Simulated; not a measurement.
# Na_Sr (+1) in a 54-atom cell of SrO (Fm-3m)

One charge state (+1) of a substitutional impurity in SrO (Fm-3m), run in a cell of 54 host atoms with 1 Sr taken out and 1 Na put in.

Method: plane-wave PAW DFT, r2SCAN; relaxation and single points of a defect supercell at fixed charge in a uniform background.

### Step 1. The structure

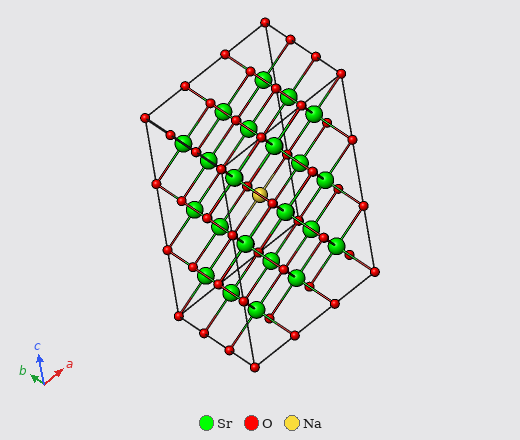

The cell as given, slightly off an axis (strontium green, oxygen red, sodium yellow). Bonds to atoms that aren't drawn are left out. Some periodic images of atoms are drawn too.

The cell holds 54 atoms: 26 Sr, 27 O and 1 Na. Cell: a = 10.947 Å, b = 10.947 Å, c = 10.947 Å, α = 60.0°, β = 60.0°, γ = 60.0°. It derives from SrO (space group Fm-3m). Nearest the centre at fractional (0.500, 0.500, 0.500): Na27 at 0.00 Å, O30 at 2.58 Å, O36 at 2.58 Å, O52 at 2.58 Å, O48 at 2.58 Å, O46 at 2.58 Å, O34 at 2.58 Å, Sr11 at 3.65 Å. The cell carries charge +1.

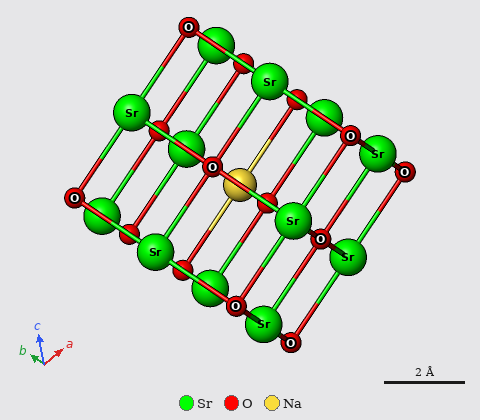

The atoms within 5 Å of the centre.

As a file:

```xyz
54
Lattice="0.0000 7.7404 7.7404 7.7404 0.0000 7.7404 7.7404 7.7404 0.0000" Properties=species:S:1:pos:R:3 pbc="T T T"
Sr    2.5801    2.5801    2.5801
O     0.0000    0.0000    0.0000
Sr    5.1603    5.1603    2.5801
O     2.5801    2.5801    0.0000
Sr    7.7404    7.7404    2.5801
O     5.1603    5.1603    0.0000
Sr    5.1603    2.5801    5.1603
O     2.5801    0.0000    2.5801
Sr    7.7404    5.1603    5.1603
O     5.1603    2.5801    2.5801
Sr   10.3205    7.7404    5.1603
O     7.7404    5.1603    2.5801
Sr    7.7404    2.5801    7.7404
O     5.1603    0.0000    5.1603
Sr   10.3205    5.1603    7.7404
O     7.7404    2.5801    5.1603
Sr   12.9007    7.7404    7.7404
O    10.3205    5.1603    5.1603
Sr    2.5801    5.1603    5.1603
O     0.0000    2.5801    2.5801
Sr    5.1603    7.7404    5.1603
O     2.5801    5.1603    2.5801
Sr    7.7404   10.3205    5.1603
O     5.1603    7.7404    2.5801
Sr    5.1603    5.1603    7.7404
O     2.5801    2.5801    5.1603
Na    7.7404    7.7404    7.7404
O     5.1603    5.1603    5.1603
Sr   10.3205   10.3205    7.7404
O     7.7404    7.7404    5.1603
Sr    7.7404    5.1603   10.3205
O     5.1603    2.5801    7.7404
Sr   10.3205    7.7404   10.3205
O     7.7404    5.1603    7.7404
Sr   12.9007   10.3205   10.3205
O    10.3205    7.7404    7.7404
Sr    2.5801    7.7404    7.7404
O     0.0000    5.1603    5.1603
Sr    5.1603   10.3205    7.7404
O     2.5801    7.7404    5.1603
Sr    7.7404   12.9007    7.7404
O     5.1603   10.3205    5.1603
Sr    5.1603    7.7404   10.3205
O     2.5801    5.1603    7.7404
Sr    7.7404   10.3205   10.3205
O     5.1603    7.7404    7.7404
Sr   10.3205   12.9007   10.3205
O     7.7404   10.3205    7.7404
Sr    7.7404    7.7404   12.9007
O     5.1603    5.1603   10.3205
Sr   10.3205   10.3205   12.9007
O     7.7404    7.7404   10.3205
Sr   12.9007   12.9007   12.9007
O    10.3205   10.3205   10.3205
```

The host's dielectric constants go in as inputs: 3.86 for the electrons alone, 21.43 with the ions, computed on the host (DFPT, PBEsol, on the r2SCAN cell), and a cell off the functional's own equilibrium shifts the ionic part.

The cell's shortest repeat is 10.9 Å.

### Step 2. Relaxation, r2SCAN

Random displacements of about 0.05 Å break the site symmetry at the start, so that the relaxation can reach a distorted minimum if there is one. Forces are taken at one point at (¼, ¼, ¼). The cell holds 1 electron fewer than the neutral one, with a uniform background that keeps it neutral on the whole.

A first try with fixed occupations did not converge (60 cycles in all, 68 s). This run has a Fermi–Dirac width of 0.01 eV.

qp1.relax_smeared/input.yaml

```yaml
crystal:
  lattice:
    - [0.0, 2.58013597, 2.58013597]
    - [2.58013597, 0.0, 2.58013597]
    - [2.58013597, 2.58013597, 0.0]
  atoms:
    - { symbol: Sr, position: [0.5, 0.5, 0.5] }
    - { symbol: O, position: [0.0, 0.0, 0.0] }
  supercell: [3, 3, 3]
  defects: [{ substitution: { at: 26, symbol: Na } }]
total_charge: 1
basis:
  ecutwfc: 500
  xc_grid: 2
hamiltonian:
  xc: r2scan
  pseudopotentials: { kind: paw, paw: { folder: soft_1 } }
kpoints:
  mp_grid: { grid: [1, 1, 1], shift: [0.25, 0.25, 0.25] }
scf:
  occupations: { method: fermi_dirac, width: 0.01 }
  max_iter: 60
output:
  forces: true
  charged_corrections: { epsilon: 3.86, static_epsilon: 21.43 }
relax:
  f_tol: 0.02
  max_steps: 80
  random_displacement: { amplitude: 0.05, seed: 5616 }
checkpoint:
  write: "../qp1.relax_smeared.run"
  compress: false
  write_wavefunctions: true
  write_every: 100000
```

The run is started by

```bash
dft run input.yaml --threads 4 --pin off --max-ram 15073MiB --backend cpu --events-out ev --progress --plain --runs-dir out
```

Numbers of over 12 decimals in the logs are rounded to 6 here.

What it wrote:

```text
[... repeated set-up lines and file paths are left out, and long positions are rounded to six places ...]
Engine: dft, aarch64-unknown-linux-gnu
Pseudopotentials: kind: paw
Pseudopotential: Sr, paw, valence charge 10, recommended cutoff 500 eV (meta_gga), soft_1/Sr.paw
Pseudopotential: O, paw, valence charge 6, recommended cutoff 500 eV (meta_gga), soft_1/O.paw
Pseudopotential: Na, paw, valence charge 9, recommended cutoff 500 eV (meta_gga), soft_1/Na.paw
Functional definition: r2SCAN
  parameter k0 = 0.174
  parameter k1 = 0.065
  parameter a1 = 4.9479
  exchange = r2scan_x(k0 = k0, k1 = k1, a1 = a1)
  correlation = r2scan_c
Crystal: 54 atoms, lattice volume = 927.516 Å³
Basis set: ecut = 500 eV, 23505 PW (Γ), exchange–correlation on 160×160×160 points (8 copies of the dense FFT grid, shifted against one another)
Bands: 269, of which v1, the nominal top of the filled ones, is band 215 counted from 1 (214 counted from 0)
Symmetry: 1 space group operations
k-points: 1
Non-local potential: Sr, projectors of the file, l = 0: 3, l = 1: 2, l = 2: 2
Non-local potential: O, projectors of the file, l = 0: 2, l = 1: 2, l = 2: 1
Non-local potential: Na, projectors of the file, l = 0: 3, l = 1: 2, l = 2: 1
PAW form: soft (Blöchl's): semilocal exchange-correlation on the pseudo side does not see the compensation charge
PAW frozen core: Sr, regenerated for the run's functional (the file was generated under x = pbe(κ = 0.804, μ = 0.219515), c = pbe(β = 0.066725))
PAW frozen core: O, regenerated for the run's functional (the file was generated under x = pbe(κ = 0.804, μ = 0.219515), c = pbe(β = 0.066725))
PAW frozen core: Na, regenerated for the run's functional (the file was generated under x = pbe(κ = 0.804, μ = 0.219515), c = pbe(β = 0.066725))
PAW one-centre angular grid: Sr, 302 points (default); XC on 160 Gauss nodes
PAW one-centre angular grid: O, 302 points (default); XC on 160 Gauss nodes
PAW one-centre angular grid: Na, 302 points (default); XC on 317 of its mesh's 2451 points in the sphere
Initial density: superposition of atomic densities (chi_scale 0.1, normalization cell, long waves kept (reshape's long-wave potential 0.10 eV rms))
Initial wavefunctions: pseudopotential atomic-orbital guess
Functional: x = r2scan, c = r2scan; τ floored in thin density (d = 2e-4 eV/Å³)
SCF iter   1: F=—  HF=-109368.536171 eV  |F-HF|=—  |Δ(HF+E_count)|=         —  Δρ=7.71e-2  dr2=4.99e1  dr2_τ=2.08e0  ethr=3.10e-3  ⟨swp⟩=10.0  Hψ=1428  notcnv=0  defer=30
preconditioner: auto → Resta (q_TF=auto, 2.400 Å⁻¹)  ε∞=3.3  [insulator: Δε(μ)=0.141 eV  Ē_g=15.377 eV  σ=0.010 eV  W_gap=1.00  n_scr=180 (ndim 8)  ℏωp=23.5 eV  f_vac=0.000  D(μ)=0.35/eV (n_scr^D=0)  ε∞_Penn≈3.3]
SCF iter   2: F=—  HF=-109367.379494 eV  |F-HF|=—  |Δ(HF+E_count)|=    1.16e0  Δρ=4.03e-2  dr2=1.80e1  dr2_τ=2.04e0  ethr=3.10e-3  ⟨swp⟩=4.0  Hψ=624  notcnv=0  defer=46
SCF iter   3: F=—  HF=-109365.737819 eV  |F-HF|=—  |Δ(HF+E_count)|=    1.64e0  Δρ=2.48e-2  dr2=8.28e0  dr2_τ=3.32e-1  ethr=3.10e-3  ⟨swp⟩=2.0  Hψ=502  notcnv=0  defer=46
SCF iter   4: F=—  HF=-109366.663351 eV  |F-HF|=—  |Δ(HF+E_count)|=   9.26e-1  Δρ=2.31e-2  dr2=5.47e0  dr2_τ=4.35e-1  ethr=1.93e-3  ⟨swp⟩=2.0  Hψ=503  notcnv=0  defer=46
SCF iter   5: F=—  HF=-109366.508186 eV  |F-HF|=—  |Δ(HF+E_count)|=   1.55e-1  Δρ=1.63e-2  dr2=3.17e0  dr2_τ=1.73e-1  ethr=1.27e-3  ⟨swp⟩=2.0  Hψ=310  notcnv=0  defer=46
SCF iter   6: F=—  HF=-109366.542766 eV  |F-HF|=—  |Δ(HF+E_count)|=   3.46e-2  Δρ=2.18e-2  dr2=6.26e0  dr2_τ=2.30e-1  ethr=7.38e-4  ⟨swp⟩=2.0  Hψ=326  notcnv=0  defer=46
SCF iter   7: F=—  HF=-109366.627442 eV  |F-HF|=—  |Δ(HF+E_count)|=   8.47e-2  Δρ=1.90e-2  dr2=4.48e0  dr2_τ=2.16e-1  ethr=7.38e-4  ⟨swp⟩=2.0  Hψ=301  notcnv=0  defer=46
SCF iter   8: F=—  HF=-109366.374895 eV  |F-HF|=—  |Δ(HF+E_count)|=   2.53e-1  Δρ=7.54e-3  dr2=6.51e-1  dr2_τ=1.63e-2  ethr=7.38e-4  ⟨swp⟩=1.0  Hψ=223  notcnv=0  defer=46
SCF iter   9: F=—  HF=-109366.342173 eV  |F-HF|=—  |Δ(HF+E_count)|=   3.27e-2  Δρ=4.83e-3  dr2=2.73e-1  dr2_τ=9.26e-3  ethr=1.51e-4  ⟨swp⟩=1.0  Hψ=310  notcnv=0  defer=46
SCF iter  10: F=—  HF=-109366.345463 eV  |F-HF|=—  |Δ(HF+E_count)|=   3.29e-3  Δρ=5.01e-3  dr2=3.76e-1  dr2_τ=1.78e-2  ethr=6.34e-5  ⟨swp⟩=2.0  Hψ=252  notcnv=0  defer=46
SCF iter  11: F=—  HF=-109366.331530 eV  |F-HF|=—  |Δ(HF+E_count)|=   1.39e-2  Δρ=1.90e-3  dr2=5.76e-2  dr2_τ=2.42e-3  ethr=6.34e-5  ⟨swp⟩=1.0  Hψ=223  notcnv=0  defer=46
SCF iter  12: F=—  HF=-109366.329220 eV  |F-HF|=—  |Δ(HF+E_count)|=   2.31e-3  Δρ=8.20e-4  dr2=1.20e-2  dr2_τ=4.34e-4  ethr=1.34e-5  ⟨swp⟩=2.0  Hψ=230  notcnv=0  defer=46
SCF iter  13: F=—  HF=-109366.329459 eV  |F-HF|=—  |Δ(HF+E_count)|=   2.39e-4  Δρ=1.28e-3  dr2=2.74e-2  dr2_τ=1.32e-3  ethr=2.78e-6  ⟨swp⟩=2.0  Hψ=303  notcnv=0  defer=46  recentre
SCF iter  14: F=—  HF=-109366.328350 eV  |F-HF|=—  |Δ(HF+E_count)|=   1.11e-3  Δρ=5.19e-4  dr2=5.37e-3  dr2_τ=2.46e-4  ethr=2.78e-6  ⟨swp⟩=2.0  Hψ=254  notcnv=0  defer=46
SCF iter  15: F=—  HF=-109366.329830 eV  |F-HF|=—  |Δ(HF+E_count)|=   1.48e-3  Δρ=3.84e-4  dr2=1.95e-3  dr2_τ=9.60e-5  ethr=1.25e-6  ⟨swp⟩=1.0  Hψ=223  notcnv=0  defer=46
SCF iter  16: F=—  HF=-109366.329784 eV  |F-HF|=—  |Δ(HF+E_count)|=   4.60e-5  Δρ=3.01e-4  dr2=1.84e-3  dr2_τ=6.99e-5  ethr=4.53e-7  ⟨swp⟩=2.0  Hψ=251  notcnv=0  defer=46
SCF iter  17: F=—  HF=-109366.329708 eV  |F-HF|=—  |Δ(HF+E_count)|=   7.57e-5  Δρ=2.04e-4  dr2=8.79e-4  dr2_τ=2.46e-5  ethr=4.29e-7  ⟨swp⟩=1.0  Hψ=223  notcnv=0  defer=46
SCF iter  18: F=—  HF=-109366.329674 eV  |F-HF|=—  |Δ(HF+E_count)|=   3.40e-5  Δρ=1.77e-4  dr2=5.40e-4  dr2_τ=2.97e-5  ethr=2.04e-7  ⟨swp⟩=1.0  Hψ=223  notcnv=0  defer=46
SCF iter  19: F=—  HF=-109366.329646 eV  |F-HF|=—  |Δ(HF+E_count)|=   2.79e-5  Δρ=8.19e-5  dr2=1.35e-4  dr2_τ=5.83e-6  ethr=1.26e-7  ⟨swp⟩=1.0  Hψ=223  notcnv=0  defer=46
SCF iter  20: F=—  HF=-109366.329638 eV  |F-HF|=—  |Δ(HF+E_count)|=   7.68e-6  Δρ=6.46e-5  dr2=7.98e-5  dr2_τ=3.33e-6  ethr=3.15e-8  ⟨swp⟩=1.0  Hψ=223  notcnv=0  defer=46
SCF iter  21: F=—  HF=-109366.329635 eV  |F-HF|=—  |Δ(HF+E_count)|=   3.19e-6  Δρ=5.13e-5  dr2=4.52e-5  dr2_τ=2.26e-6  ethr=1.86e-8  ⟨swp⟩=1.0  Hψ=223  notcnv=0  defer=46
SCF iter  22: F=—  HF=-109366.329633 eV  |F-HF|=—  |Δ(HF+E_count)|=   1.95e-6  Δρ=3.22e-5  dr2=1.96e-5  dr2_τ=7.14e-7  ethr=1.05e-8  ⟨swp⟩=1.0  Hψ=223  notcnv=0  defer=46
SCF iter  23: F=-109366.329626 eV  HF=-109366.329632 eV  |F-HF|=6.63e-6  |Δ(HF+E_count)|=   8.60e-7  Δρ=2.29e-5  dr2=8.94e-6  dr2_τ=3.05e-7  ethr=2.33e-9  ⟨swp⟩=4.0  Hψ=778  notcnv=0
SCF 1 converged in 23 iterations: F = -109366.329626 eV  dr2 = 8.94e-6
  greatest PAW one-centre occupation: 1.002 electrons in one spin orbital (limit 2), on the Na atom at site 26 (counted from 0), in its partial waves of l = 0
relax step   1: F+E_penalty+E_count = -109366.32962582 eV  Δ(F+E_penalty+E_count) = +0.000e0 eV  max|allowed force component| = 7.665e-1 eV/Å  Δτ_max = 0.0000 Å  (23 SCF iters, dr2 threshold 1.00e-5 eV, accepted)
[... the SCF cycles and remarks between the steps are left out from here to the last step ...]
relax step   2: F+E_penalty+E_count = -109366.11403028 eV  Δ(F+E_penalty+E_count) = +2.156e-1 eV  max|allowed force component| = 1.232e0 eV/Å  Δτ_max = 0.1970 Å  (17 SCF iters, dr2 threshold 3.67e-5 eV, rejected (line search))
relax step   3: F+E_penalty+E_count = -109366.95258998 eV  Δ(F+E_penalty+E_count) = -6.230e-1 eV  max|allowed force component| = 1.766e-1 eV/Å  Δτ_max = 0.0985 Å  (27 SCF iters, accepted)
relax step   4: F+E_penalty+E_count = -109366.98299109 eV  Δ(F+E_penalty+E_count) = -3.040e-2 eV  max|allowed force component| = 1.534e-2 eV/Å  Δτ_max = 0.0291 Å  (15 SCF iters, dr2 threshold 1.95e-6 eV, accepted)
iter 1 solved again at ethr=3.96e-10 eV; its pass at ethr=3.10e-3 eV (dr2=1.70e-6 eV) is discarded
SCF iter   1: F=—  HF=-109366.982992 eV  |F-HF|=—  |Δ(HF+E_count)|=         —  Δρ=1.00e-5  dr2=1.70e-6  dr2_τ=6.97e-8  ethr=3.96e-10  ⟨swp⟩=1.0  Hψ=749  notcnv=0  defer=46
SCF iter   2: F=—  HF=-109366.982992 eV  |F-HF|=—  |Δ(HF+E_count)|=   7.67e-8  Δρ=1.38e-5  dr2=3.44e-6  dr2_τ=1.61e-7  ethr=3.95e-10  ⟨swp⟩=2.0  Hψ=286  notcnv=0  defer=46
SCF iter   3: F=—  HF=-109366.982992 eV  |F-HF|=—  |Δ(HF+E_count)|=   1.21e-7  Δρ=6.41e-6  dr2=1.03e-6  dr2_τ=2.89e-8  ethr=3.95e-10  ⟨swp⟩=2.0  Hψ=224  notcnv=0  defer=46
SCF iter   4: F=—  HF=-109366.982992 eV  |F-HF|=—  |Δ(HF+E_count)|=   2.60e-8  Δρ=7.87e-6  dr2=9.83e-7  dr2_τ=5.38e-8  ethr=2.41e-10  ⟨swp⟩=2.0  Hψ=271  notcnv=0  defer=46
SCF iter   5: F=—  HF=-109366.982992 eV  |F-HF|=—  |Δ(HF+E_count)|=   9.23e-8  Δρ=2.10e-6  dr2=1.57e-7  dr2_τ=3.46e-9  ethr=2.29e-10  ⟨swp⟩=2.0  Hψ=235  notcnv=0  defer=46
SCF iter   6: F=—  HF=-109366.982992 eV  |F-HF|=—  |Δ(HF+E_count)|=   1.99e-8  Δρ=3.11e-6  dr2=1.66e-7  dr2_τ=8.33e-9  ethr=2.33e-11  ⟨swp⟩=4.0  Hψ=785  notcnv=0
SCF iter   7: F=-109366.982992 eV  HF=-109366.982992 eV  |F-HF|=5.01e-8  |Δ(HF+E_count)|=   1.26e-8  Δρ=1.99e-6  dr2=6.12e-8  dr2_τ=4.33e-9  ethr=2.33e-11  ⟨swp⟩=3.0  Hψ=787  notcnv=0
SCF 5 converged in 7 iterations: F = -109366.982992 eV  dr2 = 6.12e-8
relax step   5: F+E_penalty+E_count = -109366.98299209 eV  Δ(F+E_penalty+E_count) = -9.992e-7 eV  max|allowed force component| = 1.545e-2 eV/Å  Δτ_max = 0.0000 Å  (7 SCF iters, accepted)
NSCF: frozen V_eff on 1 k-points
the band table was solved once a step of the walk had ended and its energy, with any forces and stress, was formed, with the checks that follow a solve (1309 applications of the Hamiltonian). They found nothing against the state; [...]
iter 1 solved again at ethr=1.41e-11 eV; its pass at ethr=3.10e-3 eV (dr2=6.06e-8 eV) is discarded
SCF iter   1: F=—  HF=-109366.982992 eV  |F-HF|=—  |Δ(HF+E_count)|=         —  Δρ=1.99e-6  dr2=6.11e-8  dr2_τ=4.32e-9  ethr=1.41e-11  ⟨swp⟩=1.0  Hψ=749  notcnv=0
SCF iter   2: F=—  HF=-109366.982992 eV  |F-HF|=—  |Δ(HF+E_count)|=   2.89e-8  Δρ=6.37e-6  dr2=6.29e-7  dr2_τ=2.79e-8  ethr=1.41e-11  ⟨swp⟩=4.0  Hψ=754  notcnv=0  recentre
SCF iter   3: F=-109366.982992 eV  HF=-109366.982992 eV  |F-HF|=7.86e-9  |Δ(HF+E_count)|=   3.16e-8  Δρ=9.28e-7  dr2=1.21e-8  dr2_τ=6.01e-10  ethr=1.41e-11  ⟨swp⟩=2.0  Hψ=761  notcnv=0
SCF 6 converged in 3 iterations: F = -109366.982992 eV  dr2 = 1.21e-8
NSCF: frozen V_eff on 1 k-points
the band table was solved once a step of the walk had ended and its energy, with any forces and stress, was formed, with the checks that follow a solve (940 applications of the Hamiltonian). They found nothing against the state; [...]
SCF converged after 3 iterations
Free energy (F): -109366.982992 eV
Harris-Foulkes:  -109366.982992 eV  (|F-HF|=7.86e-9)
Internal energy: -109366.955187 eV  (E = F + TS)
E sigma→0 (E₀):  -109366.969090 eV
Entropy (-TS):   -0.027805 eV (-0.515 meV/atom)
Fermi energy:    7.113574 eV
--- Per-component energies (eV) ---
  E_band       = -2136.430112
  E_kinetic    = 10805.192992
  E_local      = -24857.776015  (includes V_loc(G=0)·N_el)
  E_nonlocal   = 7720.466332
  E_hartree    = 6761.760680
  E_xc         = -6282.812509
  E_vxc        = -7308.581652  (∫ρ·V_xc dr)
  E_paw        = -75243.201895  (= ΣΔE_a)
  E_vpaw       = -2442.065319  (= ΣTr[D̂ρ^β])
  E_aug_tail   = 0.007477  (compensation charges beyond the density's cutoff)
  E_vtau       = 422.804708  (kinetic-family band-sum trace: ∫τ·v_τ [+ j·A + Jᵃ·Aᵃ] dr)
  E_ewald      = -28265.906631
  E_core_change = -4.685619  (= ΣΔE_core)
  E_smearing   = -0.027805  (= −TS)
  E_closure    = 0.000000  (closes the sum)
  E_deformation_potential = 18.246702  (in the stress; not in F)
  Σ components = -109366.982992   (vs F -109366.982992, Δ=0.00e0)
--- Forces (eV/Å), atoms counted from 1 ---
  atom   1  Sr    -0.00108526    -0.00352031    -0.00207105
  atom   2  O      0.00139617    -0.00117594    -0.00014060
  [... 6 atoms left out ...]
  atom   9  Sr     0.00364497     0.00276610     0.00302063
  [... 1 atom left out ...]
  atom  11  Sr    -0.00132353    -0.00336729    -0.00073214
  [... 3 atoms left out ...]
  atom  15  Sr     0.00102999    -0.00180938     0.00203080
  [... 11 atoms left out ...]
  atom  27  Na    -0.00138945     0.00295232    -0.00013561
  [... 2 atoms left out ...]
  atom  30  O     -0.00143336    -0.00029955    -0.01291429
  [... 3 atoms left out ...]
  atom  34  O     -0.00252126    -0.01512012    -0.00192022
  [... 1 atom left out ...]
  atom  36  O      0.01555095     0.00360698    -0.00204443
  [... 9 atoms left out ...]
  atom  46  O     -0.01275963    -0.00263875     0.00121324
  [... 1 atom left out ...]
  atom  48  O      0.00142968     0.01297950    -0.00016752
  [... 3 atoms left out ...]
  atom  52  O      0.00087887    -0.00151250     0.01388485
  [... 2 atoms left out ...]
  max |Σ_I F_I| component: 1.08e-2 eV/Å
--- Charged-cell corrections in eV (Makov–Payne, q = +1.000 e, ε = 21.430) ---
  F (periodic)     = -109366.982992  (uncorrected; the corrections below are reported, never added to it)
  E_corr1          = +0.099502  (monopole, q²α_M/2εL)
  F Makov-Payne    = -109366.883490  (F + E_corr1; no measured alignment; for a localised charge, not one spread in a band: unchecked)
  no potential alignment in this run, which stands beside a crystal: run the host's input off dft write-host-input, and read the two finished runs by dft place-levels (neither reads a slab, a wire or a sheet, whose cell leaves a vacuum)
--- Band table (eV) ---
  k-point 0: bands = ["-44.6805", "-26.0766", "-26.0262", "-25.9989", [... 261 left out ...] "15.2612", "15.3394", "15.3395", "15.3855"]
--- Relaxed structure (5 steps of the walk, 4 accepted, 0 SCFs on fresh bases) ---
  F+E_penalty+E_count = -109366.98299209 eV   max|allowed force component| = 1.545e-2 eV/Å
  atoms:
    - { symbol: Sr, position: [0.166506, 0.166649, 0.166518] }
    - { symbol: O, position: [-0.000207, -0.000107, -0.000221] }
    [... 6 atoms left out ...]
    - { symbol: Sr, position: [0.170003, 0.499879, 0.499734] }
    [... 1 atom left out ...]
    - { symbol: Sr, position: [0.170108, 0.499925, 0.829466] }
    [... 3 atoms left out ...]
    - { symbol: Sr, position: [0.170071, 0.829563, 0.499819] }
    [... 11 atoms left out ...]
    - { symbol: Na, position: [0.499608, 0.500166, 0.499771] }
    [... 2 atoms left out ...]
    - { symbol: O, position: [0.328197, 0.328450, 0.671175] }
    [... 3 atoms left out ...]
    - { symbol: O, position: [0.328278, 0.671283, 0.328333] }
    [... 1 atom left out ...]
    - { symbol: O, position: [0.328443, 0.671479, 0.671167] }
    [... 9 atoms left out ...]
    - { symbol: O, position: [0.671163, 0.328353, 0.328266] }
    [... 1 atom left out ...]
    - { symbol: O, position: [0.671322, 0.328542, 0.671295] }
    [... 3 atoms left out ...]
    - { symbol: O, position: [0.671293, 0.671407, 0.328464] }
    [... 2 atoms left out ...]
```

Wall time 2.8 min (4 threads of Arm Neoverse V2, shared host); peak memory 2.2 GiB; 11 min of CPU time.

Relaxation path:

```csv
step,energy less that of the first step (eV),largest force component (eV/Å)
1,0.0000,0.7665
2,0.2156,1.2322
3,-0.6230,0.1766
4,-0.6534,0.0153
5,-0.6534,0.0155
```

Relaxation step 2 was tried and not accepted.

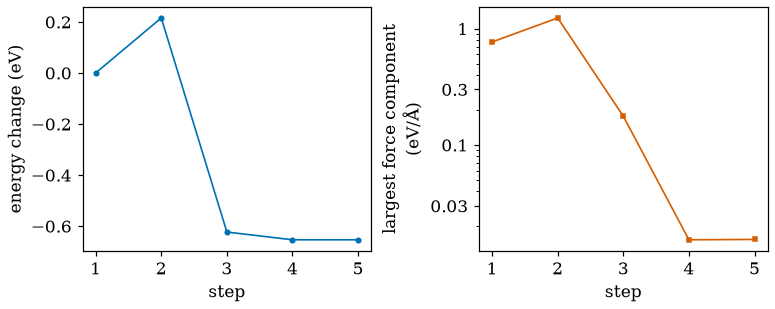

Energy and largest force along the relaxation.

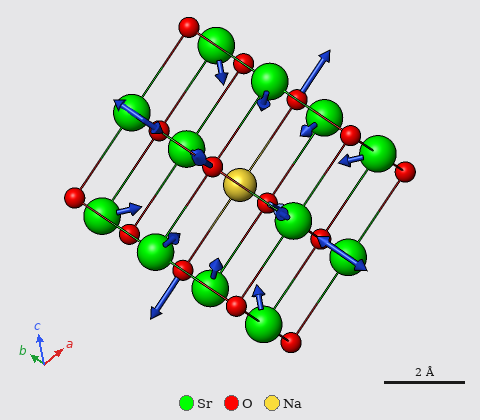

Displacements in the relaxation from the typed sites near the centre, exaggerated, the mean shift taken out; the longest in the cell stands for 0.08 Å.

The atoms that moved most (Å, from the sites as typed, ahead of the random displacement, the mean shift of all atoms taken out):

```csv
atom,dx,dy,dz,length
O48,0.001,0.076,0.001,0.076
O46,-0.076,-0.001,-0.001,0.076
O30,-0.001,-0.001,-0.075,0.075
O52,0.001,0.002,0.075,0.075
O36,0.074,0.001,0.002,0.074
O34,-0.001,-0.074,-0.001,0.074
Sr31,0.001,0.029,-0.029,0.041
Sr15,-0.028,0.029,0.000,0.040
```

The largest force component ends at 0.0155 eV/Å, within the tolerance of 0.02 eV/Å. The energy fell by 0.65 eV, counted from the randomly displaced start.

Neighbours of Na27 at the end:

```csv
atom,distance (Å)
O36,2.653
O34,2.653
O52,2.654
O30,2.656
O48,2.657
O46,2.657
Sr15,3.607
Sr31,3.607
Sr11,3.608
Sr33,3.609
Sr43,3.609
Sr9,3.610
Sr29,3.610
Sr25,3.610
Sr23,3.610
Sr45,3.610
```

(Part 1 of 2 ends here.)

[Logs are printed without paths, hosts, clocks, repeated set-up lines and the standing remarks that a program may print on its own settings, such as how far it seeks lower states.]

[Hosts, paths, dates, database ids (printed as entryN), source tags and the programs' standing remarks are cut or masked in the printed files.]

[A defect's name tells the site on which it was built; relaxed atoms can leave that site.]

[For some hosts the program warned that the k-mesh of the response run may be too coarse for force constants and the static dielectric constant; such warnings are not shown here.]
